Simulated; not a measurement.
## MgO (Periclase): the band gap under zero-point and thermal motion

Aim: by how much do lattice vibrations shift the gap of MgO (Periclase) at 0 K and on heating? The cell was relaxed beforehand at this level; its volume lies 0.2 % under that of the starting entry.

Program: an electronic-structure code. Level of theory: DFT PBEsol, scalar-relativistic, plane waves, PAW. Results are calculated unless marked as measured.

The experiments to compare with:

“Study on Pyrolysis Characteristics of Phosphate Tailings under H2O Atmosphere” (2024, pmc:11084758) reports for MgO, rocksalt, by powder XRD, Rietveld refinement (phase in multiphase steam-pyrolysed phosphate tailings): lattice constant a 4.21322 ± 5e-05 Å [refined as one phase in multiphase pyrolysed phosphate tailings, not a pure sample].

“Electronic structure of alkaline earth and post-transition metal oxides” (2009, arxiv:0908.1581) quotes from earlier work for MgO, rocksalt (bulk crystal): band gap (literature experimental gap) 7.83 eV [Literature value based on experiment; other listed experimental values range from 7.7 to …].

“Infrared Optical Properties of Ferropericlase (Mg1-xFexO): Experiment and Theory” (2007, arxiv:0704.2267) reports for MgO, rocksalt, by infrared reflectance, oscillator fit (wedged single crystal slab, 295 K): infrared mode (TO phonon at Gamma (T1u)) 396.5 cm⁻¹.

The database entry behind the starting cell differs from later determinations by our own check (about 0.1 % long), so it need not match the best structure at ambient conditions.

### Step 1. The structure

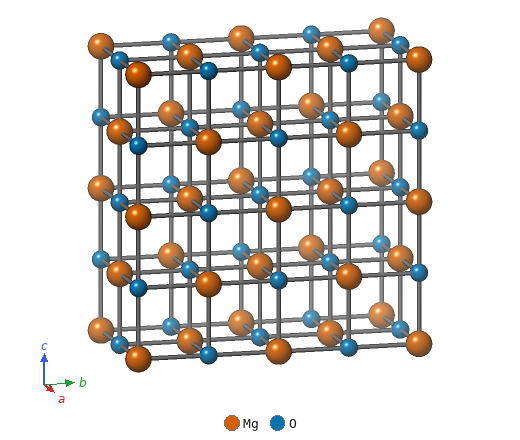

Start, viewed slightly off an axis; magnesium orange, oxygen blue. 1×2×2 cells are drawn. This picture shows the conventional cell, with its axes. Some periodic images of atoms are drawn too.

### Step 2. Tighter thresholds

The runs that follow take small differences, which need a base closer to rest than an ordinary relaxation gives.

File input.yaml:

```yaml
crystal:
  lattice:
    - [0.0, 2.1071293803, 2.1071293803]
    - [2.1071293803, 0.0, 2.1071293803]
    - [2.1071293803, 2.1071293803, 0.0]
  atoms:
    - { symbol: Mg, position: [0.0, 0.0, 0.0] }
    - { symbol: O, position: [0.5, 0.5, 0.5] }
kpoints:
  mp_grid: { grid: [10, 10, 10] }
hamiltonian:
  xc: pbesol
scf:
  occupations: { method: fixed }
output:
  forces: true
  stress: true
  eigenvalues: true
relax:
  adjacent_minimum: "off"
  f_tol: 0.001
  max_steps: 60
  cell: { stress_tol: 0.01 }
```

On the command line:

```sh
$ dft run input.yaml --threads 16 --pin off --max-ram 61440MiB --backend cuda --events-out ev --progress --plain --runs-dir out
```

Numbers of over 12 decimals in the logs are rounded to 6 here.

The log of the run:

```text
Engine: dft, aarch64-unknown-linux-gnu
Pseudopotentials: kind: paw
Pseudopotential: Mg, paw, valence charge 10, recommended cutoff 420 eV (normal), Mg.paw
Pseudopotential: O, paw, valence charge 6, recommended cutoff 420 eV (normal), O.paw
Functional definition: PBEsol
  exchange = pbesol_x
  correlation = pbesol_c
device memory: the entry about to start is reckoned to put 1.0 GiB on a device that reports 182.5 GiB free
GPU FFT provider: cuFFT
GPU libraries: cuBLAS 13.8.1, cuFFT 12.4.0, cuSOLVER 12.3.2
GPU matrix products: emulated (plane waves: as basis.precision tells), large ones in fixed point in workspaces of 1.00 GiB
Crystal: 2 atoms, lattice volume = 18.711 Å³
Basis set: ecut = 420 eV, 339 PW (Γ), exchange–correlation on 40×40×40 points (8 copies of the dense FFT grid, shifted against one another)
Bands: 12, of which v1, the nominal top of the filled ones, is band 8 counted from 1 (7 counted from 0)
Symmetry: 48 space group operations
Space group: Fm-3m (ITA 225), of the structure as read, at distance tolerance 2.7e-5 Å
k-points: 47 of 1000
Non-local potential: Mg, projectors of the file, l = 0: 3, l = 1: 2, l = 2: 1
Non-local potential: O, projectors of the file, l = 0: 2, l = 1: 2, l = 2: 1
PAW form: soft (Blöchl's): semilocal exchange-correlation on the pseudo side does not see the compensation charge
PAW frozen core: Mg, regenerated for the run's functional, and the local potential with it (the file was generated under x = pbe(κ = 0.804, μ = 0.219515), c = pbe(β = 0.066725))
PAW frozen core: O, regenerated for the run's functional, and the local potential with it (the file was generated under x = pbe(κ = 0.804, μ = 0.219515), c = pbe(β = 0.066725))
PAW one-centre angular grid: Mg, 110 points (default); XC on 64 Gauss nodes
PAW one-centre angular grid: O, 110 points (default); XC on 64 Gauss nodes
Initial density: superposition of atomic densities (neutral atoms: chi_scale 0, normalization atom), corrected by the library's trained network
Initial wavefunctions: pseudopotential atomic-orbital guess
GPU buffer pool allocated for 8000 grid points (all kernels)
GPU transforms: local potential and band sums: pruned to the plane-wave sphere, on 20×20×20
Functional: x = pbesol(κ = 0.804, μ = 0.123457), c = pbesol(β = 0.046)
SCF iter   1: F=—  HF=-2475.880825 eV  |F-HF|=—  |Δ(HF+E_count)|=         —  Δρ=1.46e-2  dr2=3.17e-2  ethr=1.77e-3  ⟨swp⟩=4.0  Hψ=3040  notcnv=0  defer=27
preconditioner: auto → none  [insulator: Δε(μ)=4.494 eV  Ē_g=18.273 eV  n_scr=8 (ndim 8)  ℏωp=24.3 eV  f_vac=0.000  ε∞_Penn≈2.8]
SCF iter   2: F=—  HF=-2475.873281 eV  |F-HF|=—  |Δ(HF+E_count)|=   7.54e-3  Δρ=6.96e-3  dr2=5.93e-3  ethr=1.98e-4  ⟨swp⟩=2.1  Hψ=1148  notcnv=0  defer=92
SCF iter   3: F=—  HF=-2475.871415 eV  |F-HF|=—  |Δ(HF+E_count)|=   1.87e-3  Δρ=8.62e-4  dr2=6.98e-5  ethr=3.71e-5  ⟨swp⟩=2.0  Hψ=791  notcnv=0  defer=92
SCF iter   4: F=—  HF=-2475.871399 eV  |F-HF|=—  |Δ(HF+E_count)|=   1.66e-5  Δρ=1.35e-4  dr2=1.69e-6  ethr=4.36e-7  ⟨swp⟩=2.0  Hψ=784  notcnv=0  defer=51
iter 5 did not close the SCF: its close was put off for the readings that it lacked (scf_convergence_deferred on its scf_iter line)
SCF iter   5: F=-2475.871400 eV  HF=-2475.871400 eV  |F-HF|=4.25e-8  |Δ(HF+E_count)|=   1.04e-6  Δρ=2.28e-5  dr2=3.81e-8  ethr=1.06e-8  ⟨swp⟩=2.6  Hψ=848  notcnv=0  defer=21
SCF iter   6: F=-2475.871400 eV  HF=-2475.871400 eV  |F-HF|=3.16e-10  |Δ(HF+E_count)|=   1.50e-8  Δρ=2.57e-6  dr2=3.67e-10  ethr=2.38e-10  ⟨swp⟩=4.7  Hψ=3049  notcnv=0
SCF 1 converged in 6 iterations: F = -2475.871400 eV  dr2 = 3.67e-10
  greatest PAW one-centre occupation: 1.000 electrons in one spin orbital (limit 2), on the Mg atom at site 0 (counted from 0), in its partial waves of l = 0
relax step   1: F+E_penalty+E_count = -2475.87139960 eV  Δ(F+E_penalty+E_count) = +0.000e0 eV  max|allowed force component| = 2.154e-25 eV/Å  Δτ_max = 0.0000 Å  P = -0.016 GPa  Ω = 18.711 Å³  (6 SCF iters, dr2 threshold 1.00e-7 eV, accepted)
device memory: the entry about to start is reckoned to put 1.0 GiB on a device that reports 182.5 GiB free
GPU FFT provider: cuFFT
GPU libraries: cuBLAS 13.8.1, cuFFT 12.4.0, cuSOLVER 12.3.2
GPU matrix products: emulated (plane waves: as basis.precision tells), large ones in fixed point in workspaces of 1.00 GiB
Crystal: 2 atoms, lattice volume = 18.710 Å³
Initial density: handed on by an earlier stage of this run
Initial wavefunctions: those handed on with the density
GPU buffer pool allocated for 8000 grid points (all kernels)
GPU transforms: local potential and band sums: pruned to the plane-wave sphere, on 20×20×20
iter 1 solved again at ethr=1.95e-11 eV; its pass at ethr=3.10e-3 eV (dr2=3.12e-9 eV) is discarded
SCF iter   1: F=—  HF=-2475.871417 eV  |F-HF|=—  |Δ(HF+E_count)|=         —  Δρ=5.11e-6  dr2=3.14e-9  ethr=1.95e-11  ⟨swp⟩=2.0  Hψ=3330  notcnv=0
preconditioner: auto → none  [insulator: Δε(μ)=4.619 eV  Ē_g=18.383 eV  n_scr=8 (ndim 8)  ℏωp=24.3 eV  f_vac=0.000  ε∞_Penn≈2.7]
SCF iter   2: F=-2475.871403 eV  HF=-2475.871403 eV  |F-HF|=1.73e-11  |Δ(HF+E_count)|=   1.40e-5  Δρ=1.91e-6  dr2=2.40e-10  ethr=4.15e-12  ⟨swp⟩=4.3  Hψ=3469  notcnv=0
SCF 2 converged in 2 iterations: F = -2475.871403 eV  dr2 = 2.40e-10
relax step   2: F+E_penalty+E_count = -2475.87140298 eV  Δ(F+E_penalty+E_count) = -3.386e-6 eV  max|allowed force component| = 1.043e-27 eV/Å  Δτ_max = 0.0000 Å  P = -0.009 GPa  Ω = 18.710 Å³  energy of the carried Pulay correction = +3.323e-6 eV  (2 SCF iters, dr2 threshold 6.64e-10 eV, accepted)
device memory: the entry about to start is reckoned to put 1.0 GiB on a device that reports 182.5 GiB free
GPU FFT provider: cuFFT
GPU libraries: cuBLAS 13.8.1, cuFFT 12.4.0, cuSOLVER 12.3.2
GPU matrix products: emulated (plane waves: as basis.precision tells), large ones in fixed point in workspaces of 1.00 GiB
Initial wavefunctions: pseudopotential atomic-orbital guess (no wavefunctions were taken with the density)
GPU buffer pool allocated for 8000 grid points (all kernels)
GPU transforms: local potential and band sums: pruned to the plane-wave sphere, on 20×20×20
iter 1 solved again at ethr=2.00e-8 eV; its pass at ethr=3.10e-3 eV (dr2=3.20e-6 eV) is discarded
SCF iter   1: F=—  HF=-2475.871417 eV  |F-HF|=—  |Δ(HF+E_count)|=         —  Δρ=1.91e-6  dr2=4.13e-10  ethr=2.00e-8  ⟨swp⟩=3.5  Hψ=4713  notcnv=0  defer=86
preconditioner: auto → none  [insulator: Δε(μ)=4.619 eV  Ē_g=18.382 eV  n_scr=8 (ndim 8)  ℏωp=24.3 eV  f_vac=0.000  ε∞_Penn≈2.7]
SCF iter   2: F=—  HF=-2475.871403 eV  |F-HF|=—  |Δ(HF+E_count)|=   1.39e-5  Δρ=2.63e-6  dr2=5.02e-10  ethr=2.58e-12  ⟨swp⟩=3.0  Hψ=1249  notcnv=0  defer=86
SCF iter   3: F=—  HF=-2475.871403 eV  |F-HF|=—  |Δ(HF+E_count)|=  6.87e-11  Δρ=1.49e-6  dr2=9.95e-11  ethr=2.58e-12  ⟨swp⟩=2.3  Hψ=739  notcnv=0  defer=86
SCF iter   4: F=—  HF=-2475.871403 eV  |F-HF|=—  |Δ(HF+E_count)|=  8.23e-11  Δρ=1.07e-6  dr2=5.66e-11  ethr=6.22e-13 (applied; sched 1.00e-12)  ⟨swp⟩=2.0  Hψ=940  notcnv=0  defer=86
SCF iter   5: F=—  HF=-2475.871403 eV  |F-HF|=—  |Δ(HF+E_count)|=  1.05e-11  Δρ=3.40e-7  dr2=6.74e-12  ethr=3.54e-13 (applied; sched 1.00e-12)  ⟨swp⟩=2.0  Hψ=939  notcnv=0  defer=86
SCF iter   6: F=-2475.871403 eV  HF=-2475.871403 eV  |F-HF|=4.55e-13  |Δ(HF+E_count)|=  4.55e-13  Δρ=4.97e-8  dr2=1.14e-13  ethr=1.00e-12  ⟨swp⟩=5.9  Hψ=3097  notcnv=0
SCF 3 converged in 6 iterations: F = -2475.871403 eV  dr2 = 1.14e-13
relax step   3: F+E_penalty+E_count = -2475.87140298 eV  Δ(F+E_penalty+E_count) = -9.459e-11 eV  max|allowed force component| = 5.193e-30 eV/Å  Δτ_max = 0.0000 Å  P = -0.009 GPa  Ω = 18.710 Å³  stress off target by 9.41e-3 GPa  SCF on the basis re-selected at this cell (its energy is not comparable with the rows above)  (6 SCF iters)
basis re-selected at this cell: Δ(F+E_penalty+E_count) = -9.459e-11 eV, ΔP = -0.000 GPa vs the last step (what re-selecting the basis moved, of the pressure what is left beyond the Pulay correction that the steps carried, after the strain that the cell walked since its last selection, with what the two solves' SCF thresholds leave and, on support functions, any second-order correction that the steps lacked; it is no  [...]
SCF converged after 6 iterations
Free energy (F): -2475.871403 eV
Harris-Foulkes:  -2475.871403 eV  (|F-HF|=4.55e-13)
Internal energy: -2475.871403 eV  (E = F + TS)
E sigma→0 (E₀):  -2475.871403 eV
Fermi energy:    7.994726 eV
--- Per-component energies (eV) ---
  E_band       = -292.431050
  E_kinetic    = 254.940376
  E_local      = -1601.933713  (includes V_loc(G=0)·N_el)
  E_nonlocal   = 143.745129
  E_hartree    = 552.982648
  E_xc         = -103.899670
  E_vxc        = -133.875999  (∫ρ·V_xc dr)
  E_paw        = -433.089716  (= ΣΔE_a)
  E_vpaw       = -61.274649  (= ΣTr[D̂ρ^β])
  E_aug_tail   = 0.002515  (compensation charges beyond the density's cutoff)
  E_ewald      = -1288.713123
  E_core_change = 0.094150  (= ΣΔE_core)
  E_smearing   = -0.000000  (= −TS)
  E_closure    = -0.000000  (closes the sum)
  Σ components = -2475.871403   (vs F -2475.871403, Δ=0.00e0)
--- Forces (eV/Å), atoms counted from 1 ---
  atom   1  Mg    -0.00000000     0.00000000    -0.00000000
  atom   2  O      0.00000000    -0.00000000    -0.00000000
  max |Σ_I F_I| component: 5.65e-30 eV/Å
--- Stress (GPa, compression-positive) ---
       -0.009412      -0.000000      -0.000000
       -0.000000      -0.009412      -0.000000
       -0.000000      -0.000000      -0.009412
  P = ⅓ Tr σ = -0.0094 GPa (-0.094 kbar)
--- Band table (eV; the first three rows and the last of 47) ---
  k-point 0: bands = [... 4 lower, -9.1920, 7.9947, 7.9947, 7.9947, 12.6140, 23.6609, 23.6609, 23.6609]
  k-point 1: bands = [... 4 lower, -9.0811, 7.3324, 7.9268, 7.9268, 13.2483, 22.3833, 23.8990, 23.8990]
  k-point 2: bands = [... 4 lower, -8.7763, 5.9983, 7.7546, 7.7546, 14.4419, 20.8656, 24.3795, 24.3795]
  k-point 46: bands = [... 4 lower, -7.5640, 4.6332, 5.4455, 6.2466, 18.8465, 19.7264, 20.0344, 23.7850]
--- Relaxed structure (2 steps of the walk, 2 accepted, 1 SCFs on fresh bases) ---
  F+E_penalty+E_count = -2475.87140298 eV   max|allowed force component| = 5.193e-30 eV/Å   (the final SCF, on the basis selected at the relaxed cell)
  cell:  # Å, volume = 18.7105 Å³
    - [0, 2.107099, 2.107099]
    - [2.107099, 0, 2.107099]
    - [2.107099, 2.107099, 0]
  atoms:
    - { symbol: Mg, position: [0, 0, 0] }
    - { symbol: O, position: [0.5, 0.5, 0.5] }
```

Run time: 1.9 s. Hardware: 1 × NVIDIA GB200 with 16 threads of Arm Neoverse V2, shared host; peak memory 0.98 GiB; 3.2 s of CPU time.

Little changed from the start: no atom moved by 0.005 Å and no cell edge by 0.1 %.

This step gave:

```
free energy                         : -2475.8714 eV
pressure                            : -0.009412 GPa
energy per atom                     : -1237.9357 eV
volume per atom                     : 9.355 Å³
VBM k                               : 0, 0, 0
CBM k                               : 0, 0, 0
gap on the ground-state mesh        : 4.619 eV
direct gap on the ground-state mesh : 4.619 eV
```

### Step 3. Effective masses

The curvature is taken from levels at small steps around each extremum, in 13 directions and at two step lengths.

File input.yaml:

```yaml
crystal:
  lattice:
    - [0.0, 2.1070990696, 2.1070990696]
    - [2.1070990696, 0.0, 2.1070990696]
    - [2.1070990696, 2.1070990696, 0.0]
  atoms:
    - { symbol: Mg, position: [0.0, 0.0, 0.0] }
    - { symbol: O, position: [0.5, 0.5, 0.5] }
kpoints:
  mp_grid: { grid: [10, 10, 10] }
hamiltonian:
  xc: pbesol
scf:
  occupations: { method: gaussian, width: 0.01 }
  n_extra_bands: 8
output:
  eigenvalues: true
  eigenstates:
    kpoints:
      - [0.0, 0.0, 0.0]
      - [0.0, 0.002682842, 0.002682842]
      - [0.002682842, 0.0, 0.002682842]
      - [0.002682842, 0.002682842, 0.0]
      - [0.001897056, 0.001897056, 0.003794111]
      - [-0.001897056, 0.001897056, 0.0]
      - [0.001897056, 0.003794111, 0.001897056]
      - [-0.001897056, 0.0, 0.001897056]
      [... 98 more points cut here ...]
checkpoint:
  read: start.run
  write: ck
  compress: false
  write_wavefunctions: false
  write_every: 100000
```

The log of the run:

```text
Warning: checkpoint.read: basis.xc_grid differs: saved 2, current 1 (points along each axis for each point of the dense box; where the key is left out runs that use forces, runs that use the stress, dielectric runs by a finite field, finite-displacement phonons, runs of phonons.displacement_patterns under a GGA or a meta-GGA, phonons by method: dfpt, dielectric runs by the response, runs on support functions, runs on [...]
[...]
GPU FFT provider: cuFFT
GPU libraries: cuBLAS 13.8.1, cuFFT 12.4.0, cuSOLVER 12.3.2
[...]
Crystal: 2 atoms, lattice volume = 18.710 Å³
Basis set: ecut = 420 eV, 339 PW (Γ)
Bands: 16, of which v1, the nominal top of the filled ones, is band 8 counted from 1 (7 counted from 0)
Symmetry: 48 space group operations
[...]
k-points: 47 of 1000
[...]
GPU buffer pool allocated for 8000 grid points (all kernels)
[...]
SCF iter   1: F=—  HF=-2475.871428 eV  |F-HF|=—  |Δ(HF+E_count)|=         —  Δρ=2.47e-6  dr2=3.21e-10  ethr=3.71e-8  ⟨swp⟩=3.1  Hψ=6158  notcnv=0
eigensolver tolerance schedule: the retry pair's looser diagonalisation over-reported the residual by 18459.13 of it (diagonalisation noise at 0.28 of the residual, at the tolerance the schedule requests for it); recorded, not acted on — ethr = c·dr2/N_el stays at c = 1.0e-1
[...]
SCF iter   6: F=-2475.871428 eV  HF=-2475.871428 eV  |F-HF|=0.00e0  |Δ(HF+E_count)|=    0.00e0  Δρ=6.02e-10  dr2=4.96e-17  ethr=1.00e-12  ⟨swp⟩=1.0  Hψ=1692  notcnv=0
SCF 1 converged in 6 iterations: F = -2475.871428 eV  dr2 = 4.96e-17
[...]
NSCF: frozen V_eff on 106 k-points, pencils in batches of 32, up to order 76
SCF converged after 6 iterations
Free energy (F): -2475.871428 eV
[...]
Internal energy: -2475.871428 eV  (E = F + TS)
E sigma→0 (E₀):  -2475.871428 eV
Fermi energy:    10.304418 eV
[...]
--- Band table (eV; the first three rows and the last of 47) ---
  k-point 0: bands = [... 4 lower, -9.1920, 7.9947, 7.9947, 7.9947, 12.6141, 23.6610, 23.6610, 23.6610, ... 4 higher]
  k-point 1: bands = [... 4 lower, -9.0811, 7.3324, 7.9268, 7.9268, 13.2484, 22.3834, 23.8991, 23.8991, ... 4 higher]
  k-point 2: bands = [... 4 lower, -8.7764, 5.9982, 7.7546, 7.7546, 14.4420, 20.8657, 24.3796, 24.3796, ... 4 higher]
  k-point 46: bands = [... 4 lower, -7.5640, 4.6332, 5.4454, 6.2466, 18.8466, 19.7264, 20.0344, 23.7850, ... 4 higher]
```

The job ended after 1.4 s (1 × NVIDIA GB200 with 16 threads; peak memory 0.97 GiB; 2.1 s of CPU time).

Numbers from this step:

* gap: 4.619 eV
* least direct gap at the extrema: 4.619 eV

Principal masses from central differences at 0.008 and 0.03 1/Å; none where several bands meet, where no mass tensor could be fitted or where the gap at the point is too small for a parabola. Band extrema:

```csv
band,point,k1,k2,k3,valleys in the zone,degeneracy,E - E_VBM (eV),direct gap there (eV),m1 (m_e),m2 (m_e),m3 (m_e),DOS mass of one valley (m_e),conductivity mass (m_e),non-parabolicity (1/eV)
conduction,"(0,0,0)",0,0,0,1,1,4.619,4.619,0.341,0.341,0.341,0.341,0.341,-
valence,"(0,0,0)",0,0,0,1,3,0,4.619,-,-,-,-,-,-
```

Cartesian directions of the cell. Directional masses, by row:

```csv
band,point,branch from the edge,offset from the edge (eV),m along 100 (m_e),m along 010 (m_e),m along 001 (m_e),m along 110 (m_e),m along 101 (m_e),m along 011 (m_e),m along 111 (m_e)
conduction,"(0,0,0)",1,0,0.341,0.341,0.341,0.341,0.341,0.341,0.341
valence,"(0,0,0)",1,0,2.08,2.08,2.08,5.65,5.65,5.65,3.6
valence,"(0,0,0)",2,0,2.08,2.08,2.08,2.08,2.08,2.08,3.6
valence,"(0,0,0)",3,0,0.381,0.381,0.381,0.342,0.342,0.342,0.33
```

The refined gap is 4.619 eV, within a few meV of the value on the ground-state mesh. The valence top is threefold here, which spin–orbit coupling would split.

(Part 1 of 4 ends here.)

[Launcher and loader lines and one remark on files are left out of these logs.]

[Logs are printed without paths, hosts, clocks, repeated set-up lines and the standing remarks that a program may print on its own settings, such as how far it seeks lower states.]

[Hosts, paths, dates, database ids (printed as entryN), source tags and the programs' standing remarks are cut or masked in the printed files.]
